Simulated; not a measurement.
**Run report: Ag$_{4}$HO, single-point calculation (part 1 of 2)**

Ag$_{4}$HO (slab, 6 atoms in the cell), computed with DFT, PBEsol, plane waves, PAW, spin-polarised.

The structure derives from an entry of the Crystallography Open Database. Some settings of this run were made unusual or wrong on purpose. Figures and captions count atoms from 1; the log counts them from 0 in places.

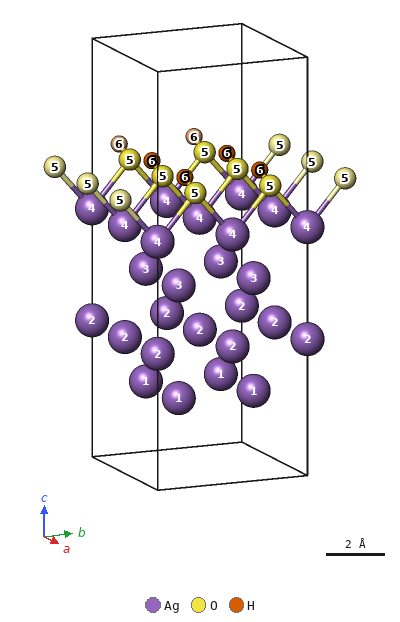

The structure (ball-and-stick view of the 2 × 2 repeat of the cell, with the vacuum cut short, seen slightly off an axis; neighbours outside the cell are drawn fainter; atoms are numbered from 1 in the order of the input). An atom can appear more than once, as a periodic image.

### The input
```yaml
crystal:
  lattice:
    - [2.866903682, 0.0, 0.0]
    - [0.0, 2.866903682, 0.0]
    - [0.0, 0.0, 25.9616211037]
  atoms:
    - { symbol: Ag, position: [0.5, 0.5, 0.3274063652] }
    - { symbol: Ag, position: [0.0, 0.0, 0.4054911284] }
    - { symbol: Ag, position: [0.4997380881, 0.4996240934, 0.4834402491] }
    - { symbol: Ag, position: [-0.0009569733, -0.0005655431, 0.5606323588] }
    - { symbol: O, position: [0.0071087137, 0.4994431039, 0.6233697623] }
    - { symbol: H, position: [-0.3132994075, 0.4992513568, 0.6375442387] }
basis:
  ecutwfc: 420
kpoints:
  mp_grid: { grid: [10, 10, 1] }
hamiltonian:
  xc: pbesol
scf:
  occupations: { method: gaussian, width: 0.1 }
  max_iter: 80
output:
  forces: true
  eigenvalues: true
efield:
  axis: 3
  dipole_correction: true
  ramp_width: 0.04
magnetization:
  spin_polarized: true
  initial_magnetization: 40
```

Launched with:
```bash
dft run input.yaml --threads 2 --pin off --max-ram 5120MiB --backend cpu --events-out ev --progress --plain --runs-dir out
```

### Log
```
Engine: dft, aarch64-unknown-linux-gnu
Pseudopotentials: kind: paw
Pseudopotential: Ag, paw, valence charge 19, recommended cutoff 420 eV (normal), Ag.paw
Pseudopotential: O, paw, valence charge 6, recommended cutoff 420 eV (normal), O.paw
Pseudopotential: H, paw, valence charge 1, recommended cutoff 420 eV (normal), H.paw
Functional definition: PBEsol
  exchange = pbesol_x
  correlation = pbesol_c
Crystal: 6 atoms, lattice volume = 213.382 Å³
Basis set: ecut = 420 eV, 4179 PW (Γ), exchange–correlation on 40×40×360 points (8 copies of the dense FFT grid, shifted against one another)
Bands: 74, of which v1, the nominal top of the filled ones, is band 42 counted from 1 (41 counted from 0)
Symmetry: 1 space group operations
k-points: 52 of 100 (time reversal used)
Non-local potential: Ag, projectors of the file, l = 0: 3, l = 1: 2, l = 2: 2, l = 3: 1
Non-local potential: O, projectors of the file, l = 0: 2, l = 1: 2, l = 2: 1
Non-local potential: H, projectors of the file, l = 0: 2, l = 1: 1
PAW form: soft (Blöchl's): semilocal exchange-correlation on the pseudo side does not see the compensation charge
PAW frozen core: Ag, regenerated for the run's functional, and the local potential with it (the file was generated under x = pbe(κ = 0.804, μ = 0.2195149727645171), c = pbe(β = 0.06672455060314922))
PAW frozen core: O, regenerated for the run's functional, and the local potential with it (the file was generated under x = pbe(κ = 0.804, μ = 0.2195149727645171), c = pbe(β = 0.06672455060314922))
PAW one-centre angular grid: Ag, 590 points (default); XC on 64 Gauss nodes
PAW one-centre angular grid: O, 110 points (default); XC on 64 Gauss nodes
PAW one-centre angular grid: H, 110 points (default); XC on 64 Gauss nodes
Initial density: superposition of atomic densities (neutral atoms: chi_scale 0, normalization atom)
Starting moments: Σ|m| = 40 μB on 6 of 6 sites
Initial wavefunctions: pseudopotential atomic-orbital guess
Functional: x = pbesol(κ = 0.804, μ = 0.12345679012345678), c = pbesol(β = 0.046)
SCF iter   1: F=—  HF=-30453.406459 eV  |F-HF|=—  |Δ(HF+E_count)|=         —  Δρ=2.38e-1 (↑2.38e-1 ↓8.91e-2)  dr2=1.68e3  dr2_m=2.55e1  M=40.000 μB ∫|m|=40.000 μB  β_m=1.00  ethr=3.10e-3  p=0.000 e·Å  D=6.63e-7 V/Å  ΔV_dip=-0.00 eV  dr2_dipole=6.51e1  V_vac-E_F(+/−)=-7.48/-7.48 eV  ⟨swp⟩=13.1  Hψ=46339  notcnv=0  defer=6
efield: sawtooth ramp at fractional position 0.9625 (placed from the atoms, in the widest stretch of the axis that holds none; the zero of the levels goes with the place), width 0.0400; the density the first Hamiltonian is built on has a dipole p = 0.000 e·Å; the dipole correction subtracts the counter field D = 6.63e-7 V/Å, which shifts the + side's vacuum level by -0.00 eV against the − side's; the planar-averaged density in the ramp window peaks in size at 1.4e-6 e/Å³
preconditioner: auto → LDOS  [metal: Δε(μ)=0.022 eV  Ē_g=11.433 eV  σ=0.100 eV  W_gap=0.12  n_scr=46 (ndim 8)  ℏωp=17.8 eV  f_vac=0.589  D(μ)=6.16/eV (n_scr^D=38)]
spin=Collinear: LDOS preconditioning applied to the charge; magnetization (m = ρ↑ − ρ↓) channel mixes plain (no charge-response kernel on spin).
SCF iter   2: F=—  HF=-30637.438342 eV  |F-HF|=—  |Δ(HF+E_count)|=         —  Δρ=2.33e-1 (↑1.61e-1 ↓2.33e-1)  dr2=2.66e1  dr2_m=7.37e1  M=1.614 μB ∫|m|=2.006 μB  β_m=0.30  ethr=3.10e-3  p=0.003 e·Å  D=2.38e-3 V/Å  ΔV_dip=-0.06 eV  dr2_dipole=3.53e0  V_vac-E_F(+/−)=6.85/6.89 eV  ⟨swp⟩=3.9  Hψ=20843  notcnv=0  defer=800
Mixer restart at iter 2: flushing history
SCF iter   3: F=—  HF=-30648.889584 eV  |F-HF|=—  |Δ(HF+E_count)|=    1.15e1  Δρ=1.49e-1 (↑1.28e-1 ↓1.49e-1)  dr2=9.47e0  dr2_m=3.69e1  M=1.281 μB ∫|m|=1.554 μB  β_m=0.30  ethr=3.10e-3  p=0.018 e·Å  D=1.52e-2 V/Å  ΔV_dip=-0.39 eV  dr2_dipole=2.84e0  V_vac-E_F(+/−)=5.50/5.87 eV  ⟨swp⟩=3.1  Hψ=16602  notcnv=0  defer=995  κ⁻¹=1.0e0(r=1)
SCF iter   4: F=—  HF=-30655.988290 eV  |F-HF|=—  |Δ(HF+E_count)|=    7.10e0  Δρ=9.90e-2 (↑9.90e-2 ↓9.58e-2)  dr2=3.02e0  dr2_m=1.84e1  M=1.154 μB ∫|m|=1.327 μB  β_m=0.30  ethr=3.10e-3  p=0.003 e·Å  D=2.81e-3 V/Å  ΔV_dip=-0.07 eV  dr2_dipole=1.02e0  V_vac-E_F(+/−)=4.81/4.87 eV  ⟨swp⟩=2.8  Hψ=13968  notcnv=0  defer=1080  κ⁻¹=9.2e-2(r=2)
SCF iter   5: F=—  HF=-30659.593038 eV  |F-HF|=—  |Δ(HF+E_count)|=    3.60e0  Δρ=6.91e-2 (↑6.83e-2 ↓6.91e-2)  dr2=2.68e-1  dr2_m=9.21e0  M=1.066 μB ∫|m|=1.175 μB  β_m=0.33  ethr=3.10e-3  p=-0.035 e·Å  D=-2.95e-2 V/Å  ΔV_dip=0.76 eV  dr2_dipole=1.52e-2  V_vac-E_F(+/−)=4.97/4.21 eV  ⟨swp⟩=2.5  Hψ=11002  notcnv=0  defer=1072
Mixer restart at iter 5: flushing history
spin-set hold released at iteration 5 (site moments contracting): the magnetisation degrees of freedom join the quasi-Newton model from the next iteration; the mixer history was flushed
SCF iter   6: F=—  HF=-30661.572821 eV  |F-HF|=—  |Δ(HF+E_count)|=    1.98e0  Δρ=4.88e-2 (↑4.79e-2 ↓4.88e-2)  dr2=8.42e-1  dr2_m=4.54e0  M=0.720 μB ∫|m|=0.834 μB  β_m=0.65  ethr=3.23e-4  p=-0.038 e·Å  D=-3.23e-2 V/Å  ΔV_dip=0.84 eV  dr2_dipole=2.69e-1  V_vac-E_F(+/−)=5.17/4.33 eV  ⟨swp⟩=2.1  Hψ=11707  notcnv=0  defer=1077
density mixer auto → msr1: a metal under ldos (density of states about μ 0.50 of a free-electron gas's, 46 screened modes)
SCF iter   7: F=—  HF=-30663.498535 eV  |F-HF|=—  |Δ(HF+E_count)|=    1.93e0  Δρ=5.84e-3 (↑4.82e-3 ↓5.84e-3)  dr2=3.36e-1  dr2_m=2.84e-2  M=0.180 μB ∫|m|=0.240 μB  β_m=0.76  ethr=3.23e-4  p=-0.060 e·Å  D=-5.08e-2 V/Å  ΔV_dip=1.32 eV  dr2_dipole=1.14e-1  V_vac-E_F(+/−)=6.01/4.69 eV  ⟨swp⟩=3.1  Hψ=12070  notcnv=0  defer=1076
SCF iter   8: F=—  HF=-30663.511663 eV  |F-HF|=—  |Δ(HF+E_count)|=   1.31e-2  Δρ=2.70e-3 (↑2.67e-3 ↓2.70e-3)  dr2=7.79e-2  dr2_m=1.41e-3  M=0.151 μB ∫|m|=0.190 μB  β_m=0.66  ethr=3.23e-4  p=-0.080 e·Å  D=-6.76e-2 V/Å  ΔV_dip=1.75 eV  dr2_dipole=1.03e-3  V_vac-E_F(+/−)=6.16/4.41 eV  ⟨swp⟩=2.4  Hψ=12687  notcnv=0  defer=1114
SCF iter   9: F=—  HF=-30663.504379 eV  |F-HF|=—  |Δ(HF+E_count)|=   7.28e-3  Δρ=1.49e-3 (↑1.49e-3 ↓1.28e-3)  dr2=2.06e-2  dr2_m=6.03e-4  M=0.154 μB ∫|m|=0.189 μB  β_m=0.66  ethr=9.38e-5  p=-0.076 e·Å  D=-6.41e-2 V/Å  ΔV_dip=1.66 eV  dr2_dipole=9.21e-4  V_vac-E_F(+/−)=6.18/4.52 eV  ⟨swp⟩=2.0  Hψ=11158  notcnv=0  defer=1114
SCF iter  10: F=—  HF=-30663.504284 eV  |F-HF|=—  |Δ(HF+E_count)|=   9.49e-5  Δρ=6.91e-4 (↑6.91e-4 ↓5.45e-4)  dr2=3.88e-3  dr2_m=2.49e-4  M=0.164 μB ∫|m|=0.196 μB  β_m=0.63  ethr=2.48e-5  p=-0.079 e·Å  D=-6.71e-2 V/Å  ΔV_dip=1.74 eV  dr2_dipole=6.51e-5  V_vac-E_F(+/−)=6.22/4.48 eV  ⟨swp⟩=2.2  Hψ=8919  notcnv=0  defer=1114
SCF iter  11: F=—  HF=-30663.504204 eV  |F-HF|=—  |Δ(HF+E_count)|=   8.03e-5  Δρ=3.81e-4 (↑3.81e-4 ↓2.58e-4)  dr2=2.76e-4  dr2_m=1.70e-4  M=0.172 μB ∫|m|=0.206 μB  β_m=0.70  ethr=4.68e-6  p=-0.080 e·Å  D=-6.79e-2 V/Å  ΔV_dip=1.76 eV  dr2_dipole=3.97e-6  V_vac-E_F(+/−)=6.23/4.47 eV  ⟨swp⟩=2.6  Hψ=10753  notcnv=0  defer=1114
SCF iter  12: F=—  HF=-30663.504332 eV  |F-HF|=—  |Δ(HF+E_count)|=   1.28e-4  Δρ=2.37e-4 (↑2.03e-4 ↓2.37e-4)  dr2=3.42e-5  dr2_m=9.10e-5  M=0.178 μB ∫|m|=0.215 μB  β_m=0.85  ethr=3.33e-7  p=-0.080 e·Å  D=-6.78e-2 V/Å  ΔV_dip=1.76 eV  dr2_dipole=5.89e-6  V_vac-E_F(+/−)=6.23/4.47 eV  ⟨swp⟩=2.1  Hψ=9199  notcnv=0  defer=1114
SCF iter  13: F=—  HF=-30663.504282 eV  |F-HF|=—  |Δ(HF+E_count)|=   4.98e-5  Δρ=1.43e-4 (↑8.40e-5 ↓1.43e-4)  dr2=1.37e-4  dr2_m=1.57e-5  M=0.183 μB ∫|m|=0.223 μB  β_m=0.82  ethr=4.12e-8  p=-0.080 e·Å  D=-6.77e-2 V/Å  ΔV_dip=1.76 eV  dr2_dipole=4.02e-5  V_vac-E_F(+/−)=6.23/4.47 eV  ⟨swp⟩=2.8  Hψ=14374  notcnv=0  defer=1114
SCF iter  14: F=—  HF=-30663.504273 eV  |F-HF|=—  |Δ(HF+E_count)|=   8.69e-6  Δρ=4.02e-5 (↑2.80e-5 ↓4.02e-5)  dr2=2.46e-5  dr2_m=4.14e-7  M=0.185 μB ∫|m|=0.227 μB  β_m=0.83  ethr=4.12e-8  p=-0.080 e·Å  D=-6.75e-2 V/Å  ΔV_dip=1.75 eV  dr2_dipole=7.78e-6  V_vac-E_F(+/−)=6.23/4.47 eV  ⟨swp⟩=2.0  Hψ=10612  notcnv=0  defer=1114
SCF iter  15: F=—  HF=-30663.504278 eV  |F-HF|=—  |Δ(HF+E_count)|=   4.84e-6  Δρ=2.07e-5 (↑2.07e-5 ↓1.85e-5)  dr2=3.12e-6  dr2_m=8.73e-8  M=0.185 μB ∫|m|=0.227 μB  β_m=0.69  ethr=2.97e-8  p=-0.080 e·Å  D=-6.74e-2 V/Å  ΔV_dip=1.75 eV  dr2_dipole=1.72e-8  V_vac-E_F(+/−)=6.23/4.48 eV  ⟨swp⟩=2.3  Hψ=9001  notcnv=0  defer=1114
SCF iter  16: F=—  HF=-30663.504277 eV  |F-HF|=—  |Δ(HF+E_count)|=   1.14e-6  Δρ=5.44e-6 (↑5.44e-6 ↓5.17e-6)  dr2=2.35e-7  dr2_m=1.44e-8  M=0.185 μB ∫|m|=0.227 μB  β_m=0.59  ethr=3.76e-9  p=-0.080 e·Å  D=-6.75e-2 V/Å  ΔV_dip=1.75 eV  dr2_dipole=2.55e-8  V_vac-E_F(+/−)=6.23/4.47 eV  ⟨swp⟩=2.1  Hψ=9792  notcnv=0  defer=1114
SCF iter  17: F=—  HF=-30663.504277 eV  |F-HF|=—  |Δ(HF+E_count)|=   3.07e-7  Δρ=1.79e-6 (↑1.67e-6 ↓1.79e-6)  dr2=1.17e-8  dr2_m=4.15e-9  M=0.185 μB ∫|m|=0.227 μB  β_m=0.64  ethr=1.20e-10  p=-0.080 e·Å  D=-6.74e-2 V/Å  ΔV_dip=1.75 eV  dr2_dipole=3.12e-9  V_vac-E_F(+/−)=6.23/4.47 eV  ⟨swp⟩=15.4  Hψ=44113  notcnv=0
SCF iter  18: F=—  HF=-30663.504278 eV  |F-HF|=—  |Δ(HF+E_count)|=   1.86e-7  Δρ=6.34e-7 (↑5.80e-7 ↓6.34e-7)  dr2=1.05e-9  dr2_m=4.09e-10  M=0.185 μB ∫|m|=0.227 μB  β_m=0.68  ethr=1.41e-11  p=-0.080 e·Å  D=-6.74e-2 V/Å  ΔV_dip=1.75 eV  dr2_dipole=2.83e-11  V_vac-E_F(+/−)=6.23/4.47 eV  ⟨swp⟩=6.9  Hψ=27558  notcnv=0
SCF iter  19: F=-30663.504278 eV  HF=-30663.504278 eV  |F-HF|=4.54e-9  |Δ(HF+E_count)|=   6.22e-8  Δρ=2.47e-7 (↑2.47e-7 ↓2.15e-7)  dr2=3.64e-10  dr2_m=3.94e-11  M=0.185 μB ∫|m|=0.227 μB  ethr=1.27e-12  p=-0.080 e·Å  D=-6.74e-2 V/Å  ΔV_dip=1.75 eV  dr2_dipole=1.58e-11  V_vac-E_F(+/−)=6.23/4.47 eV  ⟨swp⟩=5.7  Hψ=24342  notcnv=0
SCF 1 converged in 19 iterations: F = -30663.504278 eV  dr2 = 3.64e-10
  greatest PAW one-centre occupation: 1.001 electrons in one spin orbital (limit 2), on the Ag atom at site 2 (counted from 0), in its partial waves of l = 0
```

The run behind this (6 atoms in its input) took 1.9 min of wall time on 2 threads of Arm Neoverse V2, with a peak memory of 1.2 GiB. The host was shared, and the program was a development build.
